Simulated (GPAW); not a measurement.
# ZrO2 (P4_2/nmc): the O K absorption edge, part 2 of 4

Aim: the dependence of the O K near-edge features of ZrO2 (P4_2/nmc) on volume.

GPAW 26.7.0; X-ray absorption from dipole matrix elements to empty bands, plane-wave PAW PBE.

So far. Step 2 (Ground state of the crystal): The mesh shows a gap of 4.01 eV, so the hole is first treated in a charged cell, without the excited electron.

## 4. Spectrum with FCH, O atom 3

The holes are 5.1 Å apart. In GPAW the data set carries the hole's charge, so charge=0 means a charged cell and charge=-1 a neutral one. The excited electron is left out and a uniform background balances the charge. After the field has converged, empty bands are computed with the density fixed and the dipole matrix elements are summed.

The absorber has 2 Zr at 2.08 Å and 2 Zr at 2.37 Å (distorted tetrahedral, site symmetry 2mm).

The input, xas.py:

```python
import numpy as np
from ase import Atoms
from ase.parallel import parprint, paropen
from gpaw import GPAW, PW, FermiDirac, Mixer, MixerDif, setup_paths
from gpaw.test import gen
setup_paths.insert(0, '.')
gen('O', name='fch1s', xcname='PBE', corehole=(1, 0, 1), write_xml=True)
from gpaw.mpi import world
world.barrier()

atoms = Atoms('Zr4O8',
    cell=[[-3.5961, 3.5961, 0],
     [-3.5961, -3.5961, 0],
     [3.5961, 0, 5.177]],
    scaled_positions=[[0.25, 0.75, 0.5],
     [0.75, 0.25, 0.5],
     [0, 0, 0],
     [0.5, 0.5, 0],
     [0.1485, 0.1485, 0.797],
     [0.6485, 0.6485, 0.797],
     [0.8985, 0.8985, 0.297],
     [0.3985, 0.3985, 0.297],
     [0.6015, 0.1015, 0.703],
     [0.1015, 0.6015, 0.703],
     [0.3515, 0.8515, 0.203],
     [0.8515, 0.3515, 0.203]],
    pbc=True)
atoms.calc = calc = GPAW(legacy_gpaw=True, mode=PW(500, force_complex_dtype=True), xc='PBE', setups={4: 'fch1s'},
    kpts={'size': (4, 4, 4), 'gamma': True}, occupations=FermiDirac(0.02),
    charge=0, mixer=Mixer(0.1, 5, 50), maxiter=150,
    convergence={'density': 0.0001, 'eigenstates': 1e-6}, txt='scf.txt')
energy = atoms.get_potential_energy() + calc.get_reference_energy()
ef = calc.get_fermi_level()
out = dict(energy=energy, fermi=ef, forces=atoms.get_forces().tolist())
parprint(f'all-electron energy {energy:.4f} eV, Fermi level {ef:.4f} eV')
ev = np.array([[calc.get_eigenvalues(k, s) for k in range(len(calc.get_ibz_k_points()))] for s in range(calc.get_number_of_spins())])
out['homo'], out['lumo'], out['counts'] = ev[ev < ef].max(), ev[ev > ef].min(), sorted(set((ev < ef).sum((0, 2)).tolist()))
out['filled'] = (ev[:, 0] < ef).sum(1).tolist()

from ase.units import Ha
from gpaw.xas import dipole_matrix_elements
nb = int(calc.get_number_of_electrons() / 2) + 103
top, nb = nb, nb + 8 + nb // 12
nscf = calc.fixed_density(kpts={'size': (5, 5, 5), 'gamma': True}, nbands=nb,
    convergence={'bands': top, 'eigenstates': 5e-3}, maxiter=60, txt='nscf.txt')
cell = atoms.cell.array
ops = [cell.T @ U.T @ np.linalg.inv(cell.T) for U in nscf.wfs.kd.symmetry.op_scc]
filled = [48]  # bands filled in the ground state, by spin
E = np.arange(-6, 34, 0.1)
fwhm = np.interp(E, [4, 25], [0.9, 3.5])
Y, X, zero, highest = 0, 0, 1e9, 1e9
for spin in range(nscf.get_number_of_spins()):
    wfs = nscf.wfs
    mine = wfs.bd.get_slice()  # this rank's bands
    A = dipole_matrix_elements(wfs.setups[4])
    eps = np.zeros((wfs.kd.nibzkpts, nb))
    d = np.zeros((3, A.shape[1], wfs.kd.nibzkpts, nb), complex)
    for kpt in wfs.kpt_u:
        if kpt.s == spin and 4 in kpt.P_ani:
            eps[kpt.k, mine] = kpt.eps_n * Ha
            d[:, :, kpt.k, mine] = (kpt.weight * wfs.nspins / 2) ** 0.5 * np.inner(A, kpt.P_ani[4])
    world.sum(eps)
    world.sum(d)
    T = np.einsum('amkn,bmkn->abkn', d, d.conj()).real
    T = sum(np.einsum('ai,ijkn,bj->abkn', R, T, R) for R in ops) / len(ops)
    empty = np.ones_like(eps, bool) & (np.arange(nb) >= filled[spin])
    zero, highest = min(zero, eps[empty].min()), min(highest, eps[:, top - 1].min())
    lines = [(eps, T, empty)] if spin == 0 else lines + [(eps, T, empty)]
for eps, T, empty in lines:
    f = np.einsum('aakn->akn', T).reshape(3, -1)
    x = eps.ravel() - zero
    w = np.interp(x, E, fwhm) / 2.35482
    g = np.exp(-0.5 * ((E[:, None] - x) / w) ** 2) / (w * (2 * np.pi) ** 0.5)
    Y = Y + (f * empty.ravel()) @ g.T
    X = X + (f * ~empty.ravel()) @ g.T
out.update(E=E.round(2).tolist(), xas=Y.tolist(), xes=X.tolist(), zero=zero, valid=highest - zero, nk=len(eps), nb=nb)
for i in range(0, len(E), 10):
    parprint(f'{E[i]:7.2f}', *(f'{v:10.3e}' for v in Y[:, i]))
import json
with paropen('out.json', 'w') as f:
    json.dump(out, f)
```

Command:

```
$ OMP_NUM_THREADS=1 mpirun -n 4 gpaw python xas.py
```

Numbers of over 12 decimals in the logs are rounded to 6 here.

The program printed:

```text
Input parameters:
  convergence: {density: 0.0001,
                eigenstates: 1e-06}
  kpts: {gamma: True,
         size: (4, 4, 4)}
  maxiter: 150
  mixer: {backend: pulay,
          beta: 0.1,
          method: separate,
          nmaxold: 5,
          weight: 50}
  mode: {ecut: 500.0,
         force_complex_dtype: True,
         name: pw}
  occupations: {fixmagmom: False,
                name: fermi-dirac,
                width: 0.02}
  setups: {4: fch1s}
  xc: PBE

Initialize ...

[... PAW data sets ...]

Reference energy: -407346.304418  # eV

Spin-paired calculation

[... convergence settings ...]
Symmetries present (total): 2
  [... symmetry matrices ...]

64 k-points: 4 x 4 x 4 Monkhorst-Pack grid + [1/8,1/8,1/8]
24 k-points in the irreducible part of the Brillouin zone
       k-points in crystal coordinates                weights
   0:     0.00000000    0.00000000    0.00000000          1/64
   1:     0.00000000    0.00000000    0.25000000          2/64
   2:     0.00000000    0.00000000    0.50000000          1/64
   3:     0.25000000   -0.25000000    0.00000000          2/64
   4:     0.25000000   -0.25000000    0.25000000          4/64
   5:     0.25000000   -0.25000000    0.50000000          2/64
   6:     0.25000000    0.00000000   -0.25000000          4/64
   7:     0.25000000    0.00000000    0.00000000          4/64
   8:     0.25000000    0.00000000    0.25000000          4/64
   9:     0.25000000    0.00000000    0.50000000          4/64
          ...
  23:     0.50000000    0.50000000    0.50000000          1/64

Wave functions: Plane wave expansion
  Cutoff energy: 500.000 eV
  Number of coefficients (min, max): 3368, 3427
  Pulay-stress correction: 0.000000 eV/Ang^3 (de/decut=0.000000)
  Using FFTW library
  Wavefunction extrapolation:
    Improved wavefunction reuse through dual PAW basis

Occupation numbers: Fermi-Dirac:
  width: 0.0200  # eV

Eigensolver
   Davidson(niter=2)

Densities:
  Coarse grid: 27*27*35 grid
  Fine grid: 54*54*70 grid
  Total Charge: 1.000000

Density mixing:
  Method: separate
  Backend: pulay
  Linear mixing parameter: 0.1
  old densities: 5
  Width of damping distribution: 1.1
  Damping of long wavelength oscillations: 50

[... Hamiltonian set-up ...]
Number of atoms: 12
Number of atomic orbitals: 84
Number of bands in calculation: 62
Number of valence electrons: 96
Bands to converge: occupied

... initialized

Initializing position-dependent things.

Density initialized from atomic densities
Creating initial wave functions:
  62 bands from LCAO basis set

                       O
                 O        O
                  Zr
                    O
        O     O Zr

           O Zr      Zr

Atomic positions and initial magnetic moments

Positions:
   0 Zr    -1.798050   -1.798050    2.588500    ( 0.0000,  0.0000,  0.0000)
   1 Zr    -1.798050    1.798050    2.588500    ( 0.0000,  0.0000,  0.0000)
   2 Zr     0.000000    0.000000    0.000000    ( 0.0000,  0.0000,  0.0000)
   3 Zr    -3.596100    0.000000    0.000000    ( 0.0000,  0.0000,  0.0000)
   4 O      1.798050    0.000000    4.126069    ( 0.0000,  0.0000,  0.0000)
   5 O     -1.798050   -0.000000    4.126069    ( 0.0000,  0.0000,  0.0000)
   6 O     -5.394150   -0.000000    1.537569    ( 0.0000,  0.0000,  0.0000)
   7 O     -1.798050    0.000000    1.537569    ( 0.0000,  0.0000,  0.0000)
   8 O     -0.000000    1.798050    3.639431    ( 0.0000,  0.0000,  0.0000)
   9 O     -0.000000   -1.798050    3.639431    ( 0.0000,  0.0000,  0.0000)
  10 O     -3.596100   -1.798050    1.050931    ( 0.0000,  0.0000,  0.0000)
  11 O     -3.596100    1.798050    1.050931    ( 0.0000,  0.0000,  0.0000)

Unit cell:
           periodic     x           y           z      points  spacing
  1. axis:    yes   -3.596100    3.596100    0.000000    27     0.1691
  2. axis:    yes   -3.596100   -3.596100    0.000000    27     0.1691
  3. axis:    yes    3.596100    0.000000    5.177000    35     0.1479

  Lengths:   5.085653   5.085653   6.303433
  Angles:  113.791120 113.791120  90.000000

Effective grid spacing dv^(1/3) = 0.1738

iter:   1  -155.382235
iter:   2  -145.938281   -0.43  -0.88
iter:   3  -135.548011   +0.23  -0.98
iter:   4  -135.778362   -1.24  -1.34
iter:   5  -135.957127   -0.91  -1.39
iter:   6  -135.579782   -1.12  -1.66
iter:   7  -135.632374   -1.05  -1.99
iter:   8  -135.512491   -1.69  -2.02
iter:   9  -135.506828   -1.87  -2.23
iter:  10  -135.455654   -2.34  -2.37
iter:  11  -135.453717   -3.30  -2.92
iter:  12  -135.453389c  -4.43  -3.14
iter:  13  -135.453408c  -4.78  -3.28
iter:  14  -135.453357c  -5.47  -3.34
iter:  15  -135.453368c  -5.77  -3.40
iter:  16  -135.453412c  -5.74  -3.49
iter:  17  -135.453409c  -6.11c -3.71
iter:  18  -135.453419c  -6.18c -3.78
iter:  19  -135.453423c  -6.65c -3.98
iter:  20  -135.453423c  -6.32c -4.12c

Converged after 20 iterations.

Dipole moment: (0.468209, -0.000000, 0.371102) |e|*Ang

Energy contributions relative to reference atoms: (reference = -407346.304418)

Kinetic:        +58.594934
Potential:      -98.337646
External:        +0.000000
XC:             -96.561543
Entropy (-ST):   -0.000000
Local:           +0.850832
SIC:             +0.000000
--------------------------
Free energy:   -135.453423
Extrapolated:  -135.453423

Showing only first 2 kpts
 Kpt  Band  Eigenvalues  Occupancy
  0    46      7.50424    2.00000
  0    47      7.52837    2.00000
  0    48     11.42621    0.00000
  0    49     11.85362    0.00000

  1    46      7.48100    2.00000
  1    47      7.54232    2.00000
  1    48     11.57820    0.00000
[...]
Fermi level: 8.71697

Gap: 3.836 eV
Transition (v -> c):
  (s=0, k=2, n=47, [0.00, 0.00, 0.50]) -> (s=0, k=0, n=48, [0.00, 0.00, 0.00])
Direct/indirect transitions are different
Direct gap: 3.898 eV
Transition at: (s=0, k=0, n=47, [0.00, 0.00, 0.00])

Forces in eV/Ang:
  0 Zr    0.00016    1.80625   -1.48701
  1 Zr    0.00016   -1.80625   -1.48701
  2 Zr    2.76801    0.00000    1.74540
  3 Zr   -2.76798    0.00000    1.74618
  4 O     0.00045    0.00000   -0.62304
  5 O    -0.00051    0.00000    0.32482
  6 O     0.00346    0.00000    0.43112
  7 O    -0.00181    0.00000   -0.50526
  8 O     0.00005   -0.00232    0.26807
  9 O     0.00005    0.00232    0.26807
 10 O    -0.00067   -0.00070   -0.34181
 11 O    -0.00067    0.00070   -0.34181
Scalar-relativistic atomic PBE calculation for O (Oxygen, Z=8)
Core hole in 1s state (1s occupation: 1.0)
300 radial gridpoints.
|------------------------------------------------|
|------------------------------------------------|
[... the atom generator's iteration count ...]

Energy contributions:
-------------------------
Kinetic:      +54.482386
XC:            -6.221029
Potential:   -102.872811
-------------------------
Total:        -54.611454

state      eigenvalue         ekin         rmax
-----------------------------------------------
1s^1.0 :   -21.894578    30.998381        0.126
2s^2.0 :    -1.608483     4.112072        0.796
2p^4.0 :    -1.062351     3.814965        0.685
-----------------------------------------------
(units: Bohr and Hartree)

Generating PAW setup
Kinetic energy of the core from tauc = 31.023928
Cutoffs:
rc(s)=1.300
rc(p)=1.130
rc(d)=1.170
rc(vbar)=1.300
rc(comp)=1.260
rc(nct)=1.300

Kinetic energy of the core states: 30.998381
Charge: 1.0
Core electrons: 1.0
Valence electrons: 6.0
Pseudo-core charge: 0.000187
Shape function alpha=6.299
Pseudo-electron charge 5.288669
state    eigenvalue         norm
--------------------------------
2s(2) :    -1.608483     1.066038
*s    :    -0.608483
2p(4) :    -1.062351     0.789101
*p    :    -0.062351
*d    :     0.000000
--------------------------------

Diagonalizing with gridspacing h=0.050

state   all-electron     PAW
-------------------------------
2s:      -1.608483    -1.609927
2p:      -1.062351    -1.068630
*d:                   -0.061610
*f:                   -0.013338
-------------------------------
all-electron energy -407481.7578 eV, Fermi level 8.7170 eV
[...]
31.00  5.595e-05  4.004e-05  5.062e-05
  32.00  5.998e-05  4.301e-05  5.186e-05
  33.00  5.769e-05  4.212e-05  4.775e-05
```

Run time: 4.6 min. Hardware: 4 MPI ranks of Arm Neoverse N1, shared host; peak memory 0.46 GiB.

The O K spectrum, O atom 3, full core hole (charged cell) (energy from the lowest empty level; intensity scaled to a mean of 1 over the first 20 eV; polarised curves are means over the symmetry-equivalent atoms):

```
E (eV)  isotropic  ε ⊥ c  ε ∥ c
  -2.0       0.00   0.00   0.00
  -0.5       0.03   0.03   0.03
   1.0       1.67   1.76   1.48
   2.5       1.08   1.05   1.13
   4.0       2.51   2.60   2.35
   5.5       0.76   0.65   0.98
   7.0       0.59   0.60   0.57
   8.5       0.39   0.41   0.34
  10.0       1.01   1.08   0.87
  11.5       1.28   1.30   1.24
  13.0       1.17   1.12   1.25
  14.5       0.93   0.88   1.01
  16.0       0.90   0.89   0.90
  17.5       0.67   0.67   0.68
  19.0       0.68   0.69   0.64
  20.5       0.91   0.90   0.94
  22.0       0.94   0.92   0.98
  23.5       0.78   0.78   0.77
  25.0       0.64   0.66   0.58
  26.5       0.59   0.59   0.57
  28.0       0.59   0.57   0.63
  29.5       0.65   0.63   0.70
  31.0       0.78   0.77   0.81
```

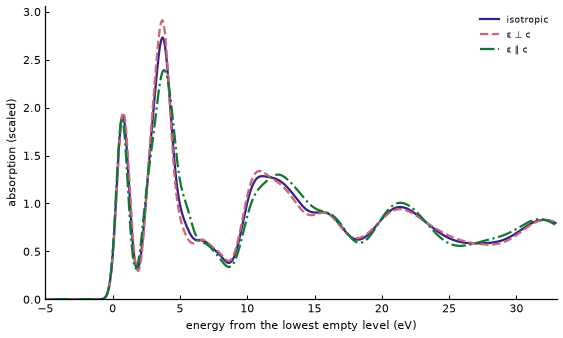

The O K edge, O atom 3, full core hole (charged cell): main maxima at 0.7, 3.7 and 11.1 eV.

Main maxima below 24 eV (height): 0.7 eV (1.91), 3.7 eV (2.73), 11.1 eV (1.28) and 21.4 eV (0.96). A K edge sees empty p states; the first features are O p mixed into the empty d states of the Zr neighbours, and the broad ones above probably into the cations' higher empty bands.

The hole costs E(hole) − E(ground) = 528.27 eV, and the lowest empty level of the hole cell on the spectrum's mesh lies at 11.43 eV, which puts the zero at 539.70 eV. One term is added: -8.91 eV, since the hole is spin-paired here and a spin-polarised one costs that much less in the free atom (computed apart). The photon energy is then 530.79 eV. The functional and the charged cell's background leave an error of a few eV in such absolute values.

## 5. Supercell without a hole, the energy reference

The cell changes for the next run, so it gets a reference energy of its own.

The cell differs from the one that the last finished run ended in (a 5.086 → 4.982 Å, b 5.086 → 4.982 Å, c 6.303 → 6.175 Å).

The input, scf.py:

```python
import numpy as np
from ase import Atoms
from ase.parallel import parprint, paropen
from gpaw import GPAW, PW, FermiDirac, Mixer, MixerDif, setup_paths
from gpaw.test import gen
setup_paths.insert(0, '.')
gen('O', name='nch1s', xcname='PBE', corehole=(1, 0, 0), write_xml=True)
from gpaw.mpi import world
world.barrier()

atoms = Atoms('Zr4O8',
    cell=[[-3.52268961, 3.52268961, 0],
     [-3.52268961, -3.52268961, 0],
     [3.52268961, 0, 5.07131728]],
    scaled_positions=[[0.25, 0.75, 0.5],
     [0.75, 0.25, 0.5],
     [0, 0, 0],
     [0.5, 0.5, 0],
     [0.1485, 0.1485, 0.797],
     [0.6485, 0.6485, 0.797],
     [0.8985, 0.8985, 0.297],
     [0.3985, 0.3985, 0.297],
     [0.6015, 0.1015, 0.703],
     [0.1015, 0.6015, 0.703],
     [0.3515, 0.8515, 0.203],
     [0.8515, 0.3515, 0.203]],
    pbc=True)
atoms.calc = calc = GPAW(legacy_gpaw=True, mode=PW(500, force_complex_dtype=True), xc='PBE', setups={4: 'nch1s'},
    kpts={'size': (4, 4, 4), 'gamma': True}, occupations=FermiDirac(0.02),
    charge=0, mixer=Mixer(0.1, 5, 50), maxiter=150,
    convergence={'density': 0.0001, 'eigenstates': 1e-6}, txt='scf.txt')
energy = atoms.get_potential_energy() + calc.get_reference_energy()
ef = calc.get_fermi_level()
out = dict(energy=energy, fermi=ef, forces=atoms.get_forces().tolist())
parprint(f'all-electron energy {energy:.4f} eV, Fermi level {ef:.4f} eV')
ev = np.array([[calc.get_eigenvalues(k, s) for k in range(len(calc.get_ibz_k_points()))] for s in range(calc.get_number_of_spins())])
out['homo'], out['lumo'], out['counts'] = ev[ev < ef].max(), ev[ev > ef].min(), sorted(set((ev < ef).sum((0, 2)).tolist()))
out['filled'] = (ev[:, 0] < ef).sum(1).tolist()
import json
with paropen('out.json', 'w') as f:
    json.dump(out, f)
```

Command:

```
$ OMP_NUM_THREADS=1 mpirun -n 4 gpaw python scf.py
```

The program printed:

```text
Input parameters:
  convergence: {density: 0.0001,
                eigenstates: 1e-06}
  kpts: {gamma: True,
         size: (4, 4, 4)}
  maxiter: 150
  mixer: {backend: pulay,
          beta: 0.1,
          method: separate,
          nmaxold: 5,
          weight: 50}
  mode: {ecut: 500.0,
         force_complex_dtype: True,
         name: pw}
  occupations: {fixmagmom: False,
                name: fermi-dirac,
[...]
2s(2) :    -0.880545     1.081993
*s    :     0.119455
2p(4) :    -0.331818     0.878848
*p    :     0.668182
*d    :     0.000000
--------------------------------

Diagonalizing with gridspacing h=0.050

state   all-electron     PAW
-------------------------------
2s:      -0.880545    -0.881653
2p:      -0.331818    -0.335594
*d:                    0.049820
*f:                    0.077145
-------------------------------
all-electron energy -408009.4684 eV, Fermi level 9.0662 eV
[key lines of the parts left out:]
Converged after 22 iterations.
Dipole moment: (0.000082, -0.000000, 0.000147) |e|*Ang
Free energy:   -108.364921
Fermi level: 9.06620
```

It took 89 s on 4 MPI ranks; peak memory 0.28 GiB.

Reference energy: -408009.468 eV with the cores included.

## 6. Spectrum with FCH, O atom 3

Shorter bonds are expected to push antibonding states and scattering resonances up, and longer ones down; the cell is scaled to test that.

Changed against the first core-hole run: volume scale from 1 to 0.94.

Edit xas.py of step 4 so:

```diff
@@ -11,5 +11,5 @@
 atoms = Atoms('Zr4O8',
-    cell=[[-3.5961, 3.5961, 0],
-     [-3.5961, -3.5961, 0],
-     [3.5961, 0, 5.177]],
+    cell=[[-3.52268961, 3.52268961, 0],
+     [-3.52268961, -3.52268961, 0],
+     [3.52268961, 0, 5.07131728]],
     scaled_positions=[[0.25, 0.75, 0.5],
@@ -41,3 +41,3 @@
 from gpaw.xas import dipole_matrix_elements
-nb = int(calc.get_number_of_electrons() / 2) + 103
+nb = int(calc.get_number_of_electrons() / 2) + 98
 top, nb = nb, nb + 8 + nb // 12
```

Command:

```
$ OMP_NUM_THREADS=1 mpirun -n 4 gpaw python xas.py
```

The program printed:

```text
Input parameters:
  convergence: {density: 0.0001,
                eigenstates: 1e-06}
  kpts: {gamma: True,
         size: (4, 4, 4)}
  maxiter: 150
  mixer: {backend: pulay,
          beta: 0.1,
          method: separate,
          nmaxold: 5,
          weight: 50}
  mode: {ecut: 500.0,
         force_complex_dtype: True,
         name: pw}
  occupations: {fixmagmom: False,
                name: fermi-dirac,
[...]
*p    :    -0.062351
*d    :     0.000000
--------------------------------

Diagonalizing with gridspacing h=0.050

state   all-electron     PAW
-------------------------------
2s:      -1.608483    -1.609927
2p:      -1.062351    -1.068630
*d:                   -0.061610
*f:                   -0.013338
-------------------------------
all-electron energy -407481.9527 eV, Fermi level 9.4965 eV
[...]
32.00  5.282e-05  3.817e-05  4.774e-05
  33.00  5.887e-05  4.191e-05  5.069e-05
[key lines of the parts left out:]
Converged after 19 iterations.
Dipole moment: (0.459486, 0.000000, 0.358849) |e|*Ang
Free energy:   -135.648303
Fermi level: 9.49647
```

Run time: 3.6 min. Hardware: 4 MPI ranks; peak memory 0.44 GiB; 14 min of CPU time.

```
E (eV)  first run  this run
  -2.0       0.00      0.00
  -1.0       0.00      0.00
   0.0       0.46      0.36
   1.0       1.67      1.90
   2.0       0.38      0.22
   3.0       1.92      1.32
   4.0       2.51      2.72
   5.0       0.99      1.51
   6.0       0.64      0.87
   7.0       0.59      0.61
   8.0       0.46      0.45
   9.0       0.44      0.29
  10.0       1.01      0.59
  11.0       1.28      1.19
  12.0       1.26      1.37
  13.0       1.17      1.29
  14.0       0.99      1.10
  15.0       0.91      0.93
  16.0       0.90      0.90
  17.0       0.76      0.84
  18.0       0.63      0.67
  19.0       0.68      0.60
  20.0       0.84      0.71
  21.0       0.95      0.90
  22.0       0.94      1.00
  23.0       0.84      0.94
  24.0       0.72      0.81
  25.0       0.64      0.70
  26.0       0.59      0.63
  27.0       0.58      0.60
  28.0       0.59      0.59
  29.0       0.62      0.59
  30.0       0.69      0.60
  31.0       0.78      0.65
  32.0       0.83      0.74
```

Against the first run the r.m.s. difference is 22 %. A shift of +0.2 eV leaves 14 %. The highest intensity below 16 eV goes from 3.7 eV (2.73) to 4.1 eV (2.74).

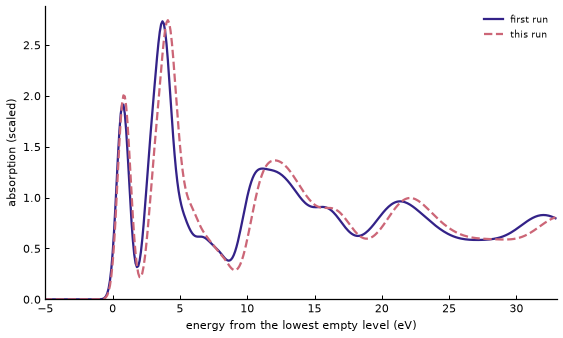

The effect of the change (volume scale from 1 to 0.94).

The photon energy of the zero moves by +0.19 eV.

[end of part 2 of 4]

[Banner, clock and machine lines of the logs are left out without a mark of their own.]

[Logs are printed without paths, hosts, clocks, repeated set-up lines and the standing remarks that a program may print on its own settings, such as how far it seeks lower states.]

[Hosts, paths, dates, database ids (printed as entryN), source tags and the programs' standing remarks are cut or masked in the printed files.]

[Lists of maxima count a maximum above −3 eV only where it reaches 4 % of the highest in the window and stands out from its surroundings by 2 % of it (1.5 % where it reaches 55 %); shoulders and weaker maxima are passed over, and of the rest the first, up to two pre-edge ones and the few strongest are named.]
